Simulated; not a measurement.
# Bands of WS₂ along high-symmetry lines

A single layer of WS₂ with a hexagonal cell, 3.1 Å from its lowest to its highest nuclei, a = 3.145 Å in the plane. The plot shows bands taken from a PBEsol calculation with spin–orbit coupling by the program (a plane-wave cutoff of 420 eV and 10 × 10 × 1 k-points). Zero is the top of the valence band.

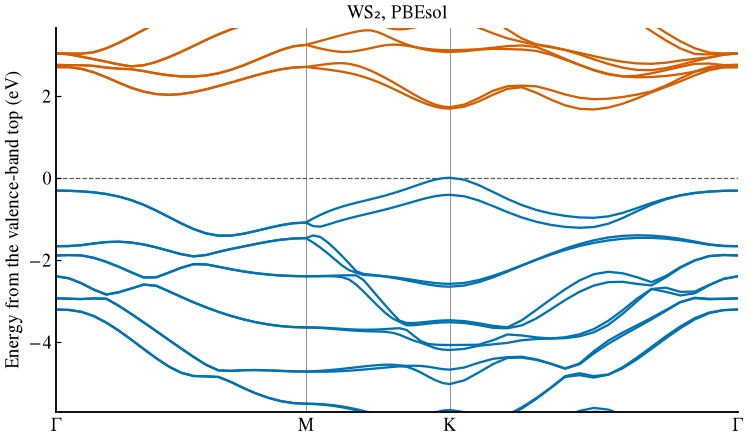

## Questions

1. Where on the path does the valence band peak?
2. Where does the lowest empty state lie?
3. Is the gap on this path direct, and how large is it?

## Answers

1. At K.
2. Between Γ and K (about 50 % of the way from Γ).
3. Indirect, 1.66 eV; the smallest vertical gap is 1.68 eV.

Gaps from PBEsol tend to fall short of measured ones, often by a third or more.

Measured cost: 1.8 min on 8 threads of Arm Neoverse V2, shared host (SCF, optical response and bands, PBEsol, spin-orbit, WS2, 3 atoms, k-mesh 10×10×1, cutoff 420 eV, dense mesh 21×21×1).
